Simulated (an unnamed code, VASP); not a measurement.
# K2Te in two plane-wave programs, part 3 of 3

One calculation is typed for both programs; each brings its own data sets and cutoff. How far apart do they land?  The cell comes out of the VASP series on this material, whose earlier steps may have relaxed, scaled or displaced it; both programs get it as it stands.

VASP 6.6.1 and the unnamed code.

So far. Step 3 (VASP: single point, LDA): The run ends at a pressure of -1.13 GPa. Step 6 (VASP: band structure, LDA, spin-orbit coupling): The run ends at a pressure of -1.12 GPa.

### 11. VASP: band structure, LDA

Level of this step: LDA; plane waves and PAW (K_sv, Te) (VASP).

The same cell, functional (in two slightly different forms), mesh and smearing now go to VASP, with its own data sets and cutoff.

Contents of INCAR:

```
SYSTEM = K2Te
PREC = Accurate
ENCUT = 400
EDIFF = 1E-06
NELM = 100
ISMEAR = 0
SIGMA = 0.02
LREAL = .FALSE.
ALGO = Normal
GGA = CA
NBANDS = 25
LORBIT = 11
LWAVE = .FALSE.
LCHARG = .FALSE.
KPAR = 4
ISIF = 2
```

Contents of POSCAR:

```
K2Te
1.0
    0.0000000000      4.0760000000      4.0760000000
    4.0760000000      0.0000000000      4.0760000000
    4.0760000000      4.0760000000      0.0000000000
K Te
2 1
Direct
    0.2500000000      0.2500000000      0.2500000000
    0.7500000000      0.7500000000      0.7500000000
    0.0000000000      0.0000000000      0.0000000000
```

Contents of KPOINTS:

```
Automatic mesh
0
Gamma
6 6 6
0 0 0
```

Contents of KPOINTS_OPT:

```
Line mode
16
Line-mode
Reciprocal
  0.00000000   0.00000000   0.00000000 GAMMA
  0.50000000   0.00000000   0.50000000 X

  0.50000000   0.00000000   0.50000000 X
  0.50000000   0.25000000   0.75000000 W

  0.50000000   0.25000000   0.75000000 W
  0.37500000   0.37500000   0.75000000 K

  0.37500000   0.37500000   0.75000000 K
  0.00000000   0.00000000   0.00000000 GAMMA

  0.00000000   0.00000000   0.00000000 GAMMA
  0.50000000   0.50000000   0.50000000 L

  0.50000000   0.50000000   0.50000000 L
  0.62500000   0.25000000   0.62500000 U

  0.62500000   0.25000000   0.62500000 U
  0.50000000   0.25000000   0.75000000 W

  0.50000000   0.25000000   0.75000000 W
  0.50000000   0.50000000   0.50000000 L

  0.50000000   0.50000000   0.50000000 L
  0.37500000   0.37500000   0.75000000 K

  0.62500000   0.25000000   0.62500000 U
  0.50000000   0.00000000   0.50000000 X
```

PAW data sets: K_sv and Te (LDA family, release 64).

The run is started by

```console
> mpirun -np 4 vasp_std
```

Numbers of over 12 decimals in the logs are rounded to 6 here.

Output:

```text
[... set-up lines as in an earlier step ...]
 entering main loop
       N       E                     dE             d eps       ncg     rms          rms(c)
DAV:   1     0.131100953437E+03    0.13110E+03   -0.87184E+03   800   0.645E+02
DAV:   2     0.192106744883E+00   -0.13091E+03   -0.12696E+03   950   0.226E+02
DAV:   3    -0.960318049402E+01   -0.97953E+01   -0.97466E+01  1552   0.429E+01
DAV:   4    -0.987998461913E+01   -0.27680E+00   -0.27662E+00  1144   0.692E+00
[...]
DAV:  13    -0.921716372426E+01   -0.36774E-05   -0.22678E-05   927   0.122E-02    0.864E-03
DAV:  14    -0.921716195877E+01    0.17655E-05   -0.10526E-05   886   0.858E-03    0.744E-03
DAV:  15    -0.921716197370E+01   -0.14925E-07   -0.86165E-07   768   0.328E-03
   1 F= -.92171620E+01 E0= -.92171620E+01  d E =-.342497E-42
 Start KPOINTS_OPT (optional k-point list driver)
k-point batch [1-16\160]
       N       E                     dE             ncg
DAV:   1    -0.262964506201E+04   -0.71954E+04      808
DAV:   2    -0.462771157898E+04   -0.19981E+04      950
DAV:   3    -0.477987375536E+04   -0.15216E+03     1576
DAV:   4    -0.478419635893E+04   -0.43226E+01     1120
DAV:   5    -0.478445539353E+04   -0.25903E+00     1359
DAV:   6    -0.478445763993E+04   -0.22464E-02     1104
DAV:   7    -0.478445770903E+04   -0.69096E-04     1359
DAV:   8    -0.478445771100E+04   -0.19723E-05     1088
DAV:   9    -0.478445771106E+04   -0.64245E-07      920
[...]
k-point batch [145-160\160]
       N       E                     dE             ncg
DAV:   1    -0.264204690940E+04   -0.11234E+05      800
DAV:   2    -0.463422400136E+04   -0.19922E+04      946
DAV:   3    -0.478854432599E+04   -0.15432E+03     1567
DAV:   4    -0.479259447465E+04   -0.40501E+01     1144
DAV:   5    -0.479275377256E+04   -0.15930E+00     1328
DAV:   6    -0.479275607178E+04   -0.22992E-02     1168
DAV:   7    -0.479275612214E+04   -0.50357E-04     1328
DAV:   8    -0.479275612300E+04   -0.85347E-06     1104
```

Parts of OUTCAR (step 11):

```text
  Total       -0.9602749     -0.9602749     -0.9602749     -0.0000000     -0.0000000     -0.0000000
  in kB      -11.3598774    -11.3598774    -11.3598774     -0.0000000     -0.0000000     -0.0000000
  external PRESSURE =     -11.3598774 kB  Pullay stress =       0.0000000 kB

 POSITION                                       TOTAL-FORCE (eV/Angst)
 -----------------------------------------------------------------------------------
      2.03800      2.03800      2.03800        -0.000000      0.000000      0.000000
      6.11400      6.11400      6.11400         0.000000     -0.000000     -0.000000
      0.00000      0.00000      0.00000        -0.000000     -0.000000      0.000000
 -----------------------------------------------------------------------------------
    total drift:                                0.000000     -0.000000      0.000000

  FREE ENERGIE OF THE ION-ELECTRON SYSTEM (eV)
  ---------------------------------------------------
  free  energy   TOTEN  =        -9.2171619737 eV

  energy  without entropy=       -9.2171619737  energy(sigma->0) =       -9.21716197

[... 1 part as in an earlier step ...]

[... 2 further parts left out ...]
[key lines of the parts left out:]
E-fermi :  -0.2087
```

The run ends at a pressure of -1.14 GPa.

### 12. Comparison

The two programs side by side:

```csv
quantity,unnamed code,VASP,difference
pressure (GPa),-1.17,-1.14,-0.04
gap over the path points (eV),1.962,1.973,-0.011
```

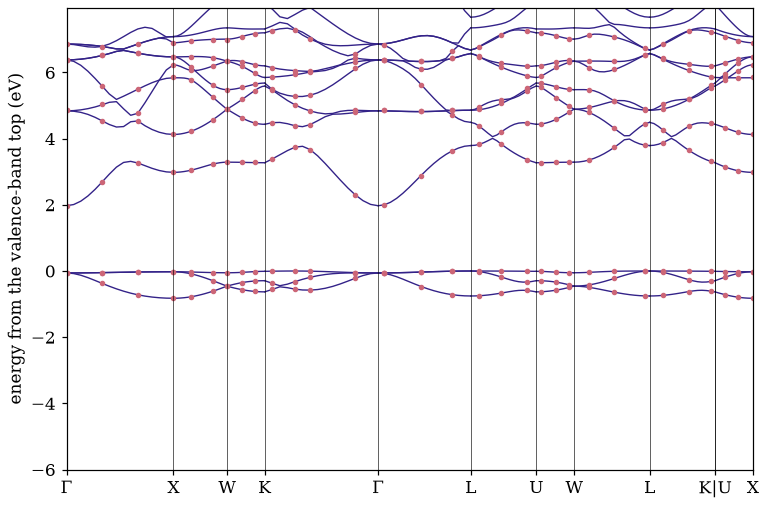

Bands from VASP (lines) and levels from the unnamed code (dots). Dots without a line are higher empty bands that the VASP plot leaves out.

Levels at points of the path, from each program's valence-band top (eV; 4 filled, then empty):

```csv
k (reciprocal lattice),unnamed code,VASP
0.000 0.000 0.000,-8.64 -0.06 -0.06 -0.06 1.96 4.85 4.85,-8.59 -0.06 -0.06 -0.06 1.97 4.84 4.84
0.167 0.000 0.167,-8.59 -0.37 -0.05 -0.05 2.68 4.55 5.03,-8.54 -0.37 -0.05 -0.05 2.69 4.54 5.02
0.333 0.000 0.333,-8.51 -0.72 -0.03 -0.03 3.27 4.54 4.76,-8.46 -0.72 -0.03 -0.03 3.26 4.53 4.77
0.500 0.000 0.500,-8.46 -0.82 -0.02 -0.02 2.98 4.13 5.85,-8.41 -0.82 -0.02 -0.02 2.98 4.13 5.84
0.500 0.083 0.583,-8.46 -0.78 -0.09 -0.03 3.05 4.23 5.78,-8.41 -0.78 -0.09 -0.03 3.05 4.22 5.77
0.500 0.183 0.683,-8.46 -0.61 -0.29 -0.05 3.23 4.58 5.26,-8.41 -0.61 -0.29 -0.05 3.23 4.57 5.26
0.500 0.250 0.750,-8.46 -0.46 -0.46 -0.05 3.29 4.90 4.90,-8.41 -0.46 -0.46 -0.05 3.29 4.89 4.89
0.450 0.300 0.750,-8.47 -0.56 -0.35 -0.04 3.29 4.63 5.19,-8.42 -0.56 -0.35 -0.04 3.28 4.62 5.18
0.408 0.342 0.750,-8.47 -0.61 -0.30 -0.02 3.28 4.48 5.45,-8.42 -0.62 -0.30 -0.02 3.28 4.47 5.45
0.350 0.350 0.700,-8.47 -0.55 -0.37 -0.01 3.39 4.49 5.47,-8.42 -0.56 -0.37 -0.01 3.39 4.48 5.47
```

Among the levels compared (up to four filled and three empty ones at each point), filled levels agree within 50 meV and empty ones within 14 meV. The unnamed code's pressure holds a Pulay correction of 0.01 GPa; VASP's holds none.

### 13. Looking for the cause

An all-electron run, which needs no data sets, serves as referee.

```csv
run,difference in gap over the path points (eV)
as above,-0.011
The unnamed code's all-electron LAPW method,-0.010
```

The further unnamed-code run took 11 s on 2 threads of Arm Neoverse N1, shared host.

### 14. Summary of results

```
difference in gap on the k mesh (single point, LDA)                               : -0.011 eV
difference in gap over the path points (band structure, LDA, spin-orbit coupling) : -0.015 eV
difference in gap over the path points (band structure, LDA)                      : -0.011 eV
```

In words: The difference in gap over the path points is -0.015 eV (band structure, LDA, spin-orbit coupling), within the 0.08 eV picked in this series as the mark of a large difference. For single point, LDA: no further run halves the difference in gap on the k mesh; only the unnamed code's side was varied. The all-electron run, which needs no data set, lies 0.011 eV from VASP and 6.0e-5 eV from the unnamed code's PAW result, so it sides with the unnamed code. For band structure, LDA, spin-orbit coupling: no further run halves the difference in gap over the path points; only the unnamed code's side was varied. The all-electron run, which needs no data set, lies 0.015 eV from VASP and 1.0e-4 eV from the unnamed code's PAW result, so it sides with the unnamed code. For band structure, LDA: no further run halves the difference in gap over the path points; only the unnamed code's side was varied. 2 further runs on this material are not shown. Differences of this kind measure data sets and numerical settings, not the functional's error against experiment.

[Lines on the potential files, build, host, timing and source positions are cut from VASP's logs without a mark.]

[Logs are printed without paths, hosts, clocks, repeated set-up lines and the standing remarks that a program may print on its own settings, such as how far it seeks lower states.]

[Hosts, paths, dates, database ids (printed as entryN), source tags and the programs' standing remarks are cut or masked in the printed files.]
